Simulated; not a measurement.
**Run report: C3H6ClNSi, molecular dynamics (part 1 of 2)**

System: C3H6ClNSi, SMILES C=CC(Cl)=N[SiH3].
Method: RKS PBE/6-31G*.

The geometry comes from this level: PBE0-D4/def2-TZVP. Figures and captions count atoms from 1; the log counts them from 0 in places.

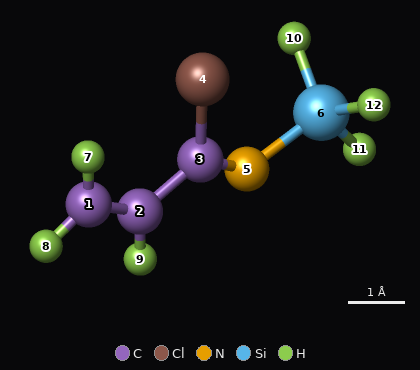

Fig. 1: The structure as given in the input (ball-and-stick view, seen at a tilt; atoms are numbered from 1 in the order of the input). Bond lengths as drawn: C–C 1.33 to 1.46 Å, C–Cl 1.80 Å, C–H 1.08 Å, C–N 1.24 Å, H–Si 1.48 to 1.49 Å and N–Si 1.74 Å.

**Results in brief**

| quantity | value |
| --- | --- |
| outcome | finished |
| mean temperature over the second half | 307 K |
| trajectory | 20 steps, 20 fs |
| ensemble | nvt_nose_hoover |
| temperature in the input | 500 K |
| time step | 1 fs |
| potential energy (last step) | −25082.0112 eV |
| SCF solution under orbital rotations (last step) | stable |
| largest force (length of the vector) (last step) | 1.949 eV/Å |
| dipole moment (last step) | 1.55 D |
| hardware | 4 threads of Arm Neoverse V1, 23 GiB of memory available, shared host |
| wall time | 31 s (CPU time 2 min) |
| peak memory | 0.16 GiB |

So short a trajectory is not equilibrated. The temperature stays far from the 500 K of the thermostat over the second half: the run isn't equilibrated.

**Input file**
```yaml
crystal:
  periodic: [false, false, false]
  atoms:
    - {symbol: C, position_ang: [-1.460466, 2.227481, -0.091634]}
    - {symbol: C, position_ang: [-0.448752, 1.466768, -0.491370]}
    - {symbol: C, position_ang: [-0.110865, 0.138472, 0.017467]}
    - {symbol: Cl, position_ang: [-1.205913, -0.466403, 1.305781]}
    - {symbol: N, position_ang: [0.851479, -0.531899, -0.396188]}
    - {symbol: Si, position_ang: [1.376008, -2.115635, 0.106243]}
    - {symbol: H, position_ang: [-2.146119, 1.903471, 0.681407]}
    - {symbol: H, position_ang: [-1.624106, 3.201734, -0.535827]}
    - {symbol: H, position_ang: [0.234414, 1.797603, -1.266598]}
    - {symbol: H, position_ang: [1.739722, -2.102720, 1.546526]}
    - {symbol: H, position_ang: [2.568012, -2.460036, -0.702662]}
    - {symbol: H, position_ang: [0.303586, -3.113938, -0.139044]}
basis:
  gaussian: {orbitals: "6-31G*"}
hamiltonian: {xc: {name: PBE}}
md: {timestep: 1 fs, n_steps: 20, ensemble: nvt_nose_hoover, temperature: 500, initial_velocities: maxwell_boltzmann, seed: 973}
```

Run as:
```bash
dft run in.yaml --threads 4 --pin off --events-out ev --progress --plain --max-ram 10444MiB
```

**Output**
```
Functional definition: PBE
  name "PBE"
  cite "Perdew, Burke & Ernzerhof, Phys. Rev. Lett. 77, 3865 (1996) doi:10.1103/PhysRevLett.77.3865"
  parent pbe
  parameter kappa = 0.804
  parameter beta = 0.06672455060314922
  exchange = pbe_x(kappa = kappa, mu = beta*pi^2/3)
  correlation = pbe_c(beta = beta)
1366 factors; their error is unknown
mean field evaluation 1: about -25071.8572 eV, gradient 6.7e1 eV
mean field evaluation 2: about -25021.1925 eV, gradient 1.4e2 eV
mean field evaluation 4: about -25081.7317 eV, gradient 1.4e1 eV
mean field evaluation 8: about -25082.2735 eV, gradient 2.3e-1 eV
mean field evaluation 16: about -25082.1703 eV, gradient 2.7e-3 eV
mean field -25082.17029821 eV, -921.7527571537 hartree, gradient 2.0e-5 eV, S^2 0.000000; 0 other end points of the search recorded, 0 dependent functions left out
the calculation of the forces begins
reference -25082.17033411 eV, -921.7527584727 hartree; 31, 31 occupied and 79, 79 virtual orbitals, 1366 factors
md step     0: t =     0.00 fs  T =   500.0 K  F+E_penalty+E_count = -25082.17029821 eV  E_kin = 0.646300 eV  conserved = -25081.52399822 eV  (30 SCF iters)
these checks for a lower state are left out or cut short: starts, cluster_reference, orbital_swaps, neighbouring_geometries, increment
1366 factors; their error is unknown
mean field -25082.10972269 eV, -921.7505310441 hartree, gradient 1.4e-5 eV, S^2 0.000000; 0 other end points of the search recorded, 0 dependent functions left out
[... from here on the field's lines of each further geometry are left out, up to the last ...]
md step     1: t =     1.00 fs  T =   457.1 K  F+E_penalty+E_count = -25082.10972269 eV  E_kin = 0.590795 eV  conserved = -25081.51892870 eV  (33 SCF iters)
md step     2: t =     2.00 fs  T =   371.0 K  F+E_penalty+E_count = -25081.99112668 eV  E_kin = 0.479504 eV  conserved = -25081.51163460 eV  (34 SCF iters)
md step     3: t =     3.00 fs  T =   313.1 K  F+E_penalty+E_count = -25081.91715026 eV  E_kin = 0.404717 eV  conserved = -25081.51247668 eV  (33 SCF iters)
md step     4: t =     4.00 fs  T =   281.9 K  F+E_penalty+E_count = -25081.88070589 eV  E_kin = 0.364416 eV  conserved = -25081.51638906 eV  (34 SCF iters)
md step     5: t =     5.00 fs  T =   240.2 K  F+E_penalty+E_count = -25081.82602787 eV  E_kin = 0.310477 eV  conserved = -25081.51572782 eV  (34 SCF iters)
md step     6: t =     6.00 fs  T =   189.3 K  F+E_penalty+E_count = -25081.75692465 eV  E_kin = 0.244641 eV  conserved = -25081.51255317 eV  (34 SCF iters)
md step     7: t =     7.00 fs  T =   160.3 K  F+E_penalty+E_count = -25081.71768210 eV  E_kin = 0.207226 eV  conserved = -25081.51082964 eV  (34 SCF iters)
md step     8: t =     8.00 fs  T =   172.0 K  F+E_penalty+E_count = -25081.73397846 eV  E_kin = 0.222314 eV  conserved = -25081.51216559 eV  (34 SCF iters)
md step     9: t =     9.00 fs  T =   209.1 K  F+E_penalty+E_count = -25081.78561402 eV  E_kin = 0.270318 eV  conserved = -25081.51597656 eV  (33 SCF iters)
md step    10: t =    10.00 fs  T =   231.2 K  F+E_penalty+E_count = -25081.81701883 eV  E_kin = 0.298869 eV  conserved = -25081.51907046 eV  (34 SCF iters)
md step    11: t =    11.00 fs  T =   212.0 K  F+E_penalty+E_count = -25081.78921966 eV  E_kin = 0.274004 eV  conserved = -25081.51640958 eV  (33 SCF iters)
md step    12: t =    12.00 fs  T =   186.9 K  F+E_penalty+E_count = -25081.74935346 eV  E_kin = 0.241585 eV  conserved = -25081.50923757 eV  (33 SCF iters)
md step    13: t =    13.00 fs  T =   225.3 K  F+E_penalty+E_count = -25081.79904980 eV  E_kin = 0.291210 eV  conserved = -25081.50962837 eV  (34 SCF iters)
md step    14: t =    14.00 fs  T =   321.3 K  F+E_penalty+E_count = -25081.93125920 eV  E_kin = 0.415257 eV  conserved = -25081.51825203 eV  (34 SCF iters)
md step    15: t =    15.00 fs  T =   390.5 K  F+E_penalty+E_count = -25082.02368132 eV  E_kin = 0.504742 eV  conserved = -25081.52182303 eV  (34 SCF iters)
md step    16: t =    16.00 fs  T =   388.5 K  F+E_penalty+E_count = -25082.01653213 eV  E_kin = 0.502225 eV  conserved = -25081.51790892 eV  (33 SCF iters)
md step    17: t =    17.00 fs  T =   349.7 K  F+E_penalty+E_count = -25081.96042330 eV  E_kin = 0.452044 eV  conserved = -25081.51268525 eV  (51 SCF iters)
md step    18: t =    18.00 fs  T =   329.7 K  F+E_penalty+E_count = -25081.93189487 eV  E_kin = 0.426144 eV  conserved = -25081.51073074 eV  (34 SCF iters)
md step    19: t =    19.00 fs  T =   350.6 K  F+E_penalty+E_count = -25081.96046973 eV  E_kin = 0.453139 eV  conserved = -25081.51301659 eV  (34 SCF iters)
the calculation of the forces begins
reference -25082.01119214 eV, -921.7469101132 hartree; 31, 31 occupied and 79, 79 virtual orbitals, 1366 factors
1366 factors; their error is unknown
mean field evaluation 192: about -25082.0112 eV, gradient 1.6e-5 eV
mean field -25082.01115596 eV, -921.7469087836 hartree, gradient 1.6e-5 eV, S^2 0.000000; 1 other end points of the search recorded, 0 dependent functions left out
the calculation of the forces begins
reference -25082.01119214 eV, -921.7469101132 hartree; 31, 31 occupied and 79, 79 virtual orbitals, 1366 factors
md step    20: t =    20.00 fs  T =   386.9 K  F+E_penalty+E_count = -25082.01115596 eV  E_kin = 0.500120 eV  conserved = -25081.51751764 eV  (53 SCF iters)
```

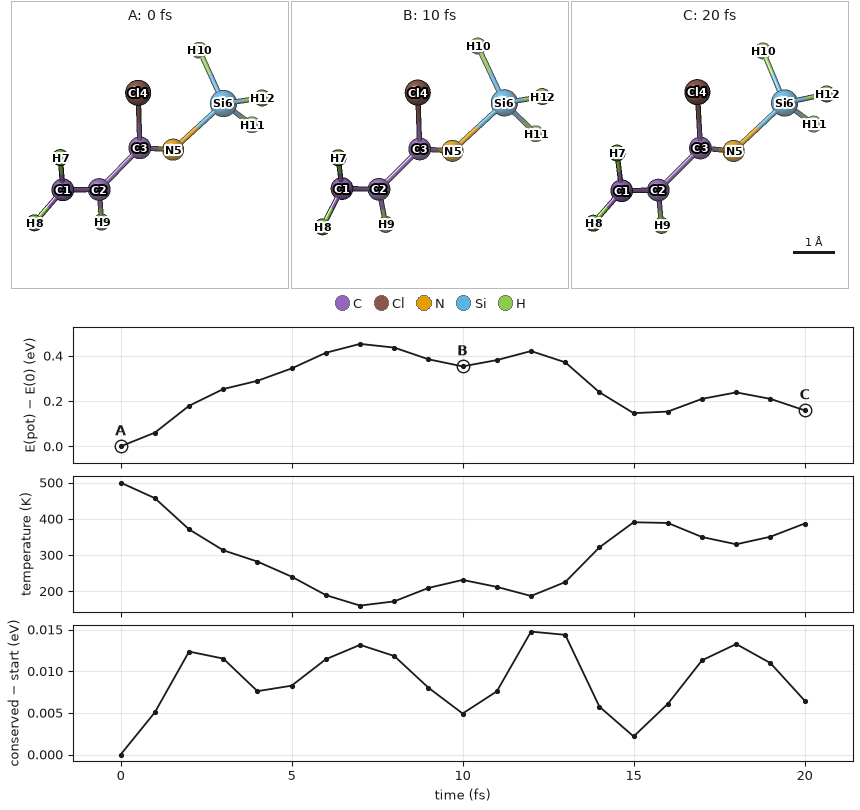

Fig. 2: Frames of the molecular dynamics (ball-and-stick, seen at a tilt) above the curves, on which the letters mark them. The trajectory kept here has 21 frames over 20 fs. The temperature starts at 500 K, ranges from 160 to 500 K and averages 307 K over the second half. The potential energy ends 0.159 eV above its first value. The conserved quantity stays within 0.015 eV. After an unweighted best fit of the last frame on the first, the root-mean-square displacement is 0.09 Å.

```
Total energy: -25082.01119214 eV, -921.7469101132 hartree
Atom 0 at    -1.463103     2.261006    -0.099350 Å, force    -0.825522    -0.243051     1.749161 eV/Å
Atom 1 at    -0.449022     1.494485    -0.496267 Å, force     0.752244    -0.682445    -0.925111 eV/Å
Atom 2 at    -0.095433     0.127751     0.004248 Å, force    -0.129916     1.043505    -0.149750 eV/Å
Atom 3 at    -1.263468    -0.457766     1.334616 Å, force     0.316191    -0.143555    -0.166270 eV/Å
Atom 4 at     0.889428    -0.527726    -0.437043 Å, force    -0.203998    -0.396925     0.429569 eV/Å
Atom 5 at     1.419880    -2.144319     0.100188 Å, force    -1.212088    -0.936828    -0.752437 eV/Å
Atom 6 at    -2.022506     1.941063     0.817094 Å, force     0.058019     0.300997    -0.794146 eV/Å
Atom 7 at    -1.727835     3.223789    -0.528909 Å, force     0.145584     0.153999    -0.209144 eV/Å
Atom 8 at     0.175317     1.828405    -1.347180 Å, force    -0.053296    -0.320650     0.261546 eV/Å
Atom 9 at     1.905694    -2.165425     1.482891 Å, force    -0.000620     0.139186     0.671623 eV/Å
Atom 10 at     2.605012    -2.505686    -0.716117 Å, force     0.057520    -0.047378    -0.282879 eV/Å
Atom 11 at     0.265031    -3.260534    -0.093826 Å, force     1.095881     1.133146     0.167838 eV/Å
Dipole moment:    -0.032494     0.304210    -0.104239 e Å
```

**Trajectory as extended XYZ (Å, eV, eV/Å), 21 frames, from step=0 to step=20**
```
12
Properties=species:S:1:pos:R:3:forces:R:3 step=0 time_fs=0.0 energy=-25082.17030 temperature=500.0
C    -1.4605    2.2275   -0.0916   -0.5051   0.4438   0.1625
C    -0.4488    1.4668   -0.4914    0.5014  -0.4207  -0.1710
C    -0.1109    0.1385    0.0175   -0.6161   0.7150   0.0908
Cl   -1.2059   -0.4664    1.3058   -0.5775  -0.2684   0.6497
N     0.8515   -0.5319   -0.3962    1.1030  -0.3578  -0.7189
Si    1.3760   -2.1156    0.1062    0.0935  -0.1835   0.0310
H    -2.1461    1.9035    0.6814   -0.2644  -0.0649   0.2624
H    -1.6241    3.2017   -0.5358   -0.0928   0.3519  -0.1331
H     0.2344    1.7976   -1.2666    0.2364   0.1123  -0.2667
H     1.7397   -2.1027    1.5465    0.0821  -0.0298   0.2586
H     2.5680   -2.4600   -0.7027    0.2110  -0.0893  -0.1261
H     0.3036   -3.1139   -0.1390   -0.1716  -0.2087  -0.0394
12
Properties=species:S:1:pos:R:3:forces:R:3 step=1 time_fs=1.0 energy=-25082.10972 temperature=457.1
C    -1.4617    2.2266   -0.0824    0.7283   0.7138  -1.2631
C    -0.4403    1.4639   -0.4917   -0.5757  -0.0982   0.4530
C    -0.1194    0.1444    0.0142    0.0805   0.0314   0.0950
Cl   -1.2078   -0.4656    1.3064   -0.5675  -0.2245   0.5944
N     0.8533   -0.5295   -0.3982    0.6488  -0.1510  -0.5079
Si    1.3818   -2.1173    0.1080   -0.9522  -0.4538  -0.4718
H    -2.1390    1.9168    0.6578   -1.0433  -0.4441   1.2070
H    -1.6319    3.1848   -0.5718   -0.0733   0.2199   0.0501
H     0.2189    1.7798   -1.2692    0.6374   0.3426  -0.7143
H     1.7105   -2.1003    1.5326    0.2671  -0.0506   0.6670
H     2.5381   -2.4520   -0.7296    0.4796  -0.1748  -0.1982
H     0.2745   -3.1456   -0.1445    0.3703   0.2892   0.0888
12
Properties=species:S:1:pos:R:3:forces:R:3 step=2 time_fs=2.0 energy=-25081.99113 temperature=371.0
C    -1.4623    2.2263   -0.0743    1.5316   0.9188  -2.2885
C    -0.4324    1.4609   -0.4917   -1.3607   0.3247   0.7932
C    -0.1278    0.1503    0.0109    0.7689  -0.6714   0.1155
Cl   -1.2099   -0.4648    1.3072   -0.5476  -0.1821   0.5330
N     0.8557   -0.5271   -0.4005    0.1955   0.0533  -0.2998
Si    1.3873   -2.1191    0.1096   -1.7124  -0.6184  -0.8850
H    -2.1419    1.9258    0.6457   -1.4607  -0.6441   1.7148
H    -1.6403    3.1700   -0.6073   -0.0386   0.0230   0.2830
H     0.2095    1.7654   -1.2786    0.7962   0.4515  -0.8981
H     1.6838   -2.0984    1.5250    0.4108  -0.0703   0.9663
H     2.5127   -2.4457   -0.7583    0.6532  -0.2334  -0.2171
H     0.2490   -3.1745   -0.1491    0.7639   0.6485   0.1829
12
Properties=species:S:1:pos:R:3:forces:R:3 step=3 time_fs=3.0 energy=-25081.91715 temperature=313.1
C    -1.4617    2.2267   -0.0679    1.4877   0.8298  -2.4556
C    -0.4255    1.4582   -0.4911   -1.7044   0.8372   0.6858
C    -0.1356    0.1557    0.0078    1.3867  -1.3253   0.1584
Cl   -1.2121   -0.4641    1.3081   -0.5195  -0.1472   0.4710
N     0.8581   -0.5248   -0.4030   -0.2045   0.2170  -0.1124
Si    1.3922   -2.1211    0.1108   -2.1419  -0.6920  -1.1387
H    -2.1587    1.9287    0.6501   -1.1341  -0.5153   1.4194
H    -1.6492    3.1554   -0.6400   -0.0042  -0.1331   0.5036
H     0.2078    1.7552   -1.2966    0.6258   0.3978  -0.6774
H     1.6611   -2.0972    1.5266    0.4972  -0.0883   1.0547
H     2.4936   -2.4415   -0.7892    0.7015  -0.2534  -0.1515
H     0.2308   -3.1972   -0.1520    1.0097   0.8726   0.2426
12
Properties=species:S:1:pos:R:3:forces:R:3 step=4 time_fs=4.0 energy=-25081.88071 temperature=281.9
C    -1.4599    2.2278   -0.0636    0.7998   0.4911  -1.9543
C    -0.4201    1.4562   -0.4899   -1.6976   1.3500   0.2372
C    -0.1423    0.1600    0.0048    1.8883  -1.8651   0.2186
Cl   -1.2145   -0.4634    1.3091   -0.4854  -0.1223   0.4120
N     0.8604   -0.5222   -0.4056   -0.5167   0.3155   0.0439
Si    1.3963   -2.1234    0.1117   -2.2706  -0.6964  -1.2042
H    -2.1864    1.9266    0.6680   -0.2599  -0.1682   0.5734
H    -1.6580    3.1395   -0.6680    0.0178  -0.1863   0.6600
H     0.2120    1.7489   -1.3211    0.2358   0.2370  -0.1565
H     1.6431   -2.0968    1.5384    0.5282  -0.1038   0.8952
H     2.4812   -2.4399   -0.8215    0.6320  -0.2345   0.0024
H     0.2223   -3.2115   -0.1525    1.1284   0.9829   0.2725
12
Properties=species:S:1:pos:R:3:forces:R:3 step=5 time_fs=5.0 energy=-25081.82603 temperature=240.2
C    -1.4574    2.2293   -0.0608    0.0055   0.0873  -1.2895
C    -0.4159    1.4553   -0.4885   -1.5440   1.7422  -0.2901
C    -0.1475    0.1628    0.0020    2.2436  -2.2335   0.2839
Cl   -1.2170   -0.4627    1.3103   -0.4481  -0.1069   0.3580
N     0.8623   -0.5195   -0.4082   -0.7219   0.3363   0.1635
Si    1.3997   -2.1259    0.1122   -2.1687  -0.6396  -1.1102
H    -2.2166    1.9229    0.6914    0.6514   0.1744  -0.2929
H    -1.6667    3.1218   -0.6896    0.0204  -0.1197   0.7236
H     0.2185    1.7448   -1.3471   -0.1781   0.0659   0.4199
H     1.6302   -2.0974    1.5587    0.5200  -0.1151   0.5395
H     2.4748   -2.4404   -0.8538    0.4835  -0.1868   0.2180
H     0.2246   -3.2164   -0.1505    1.1364   0.9955   0.2763
```
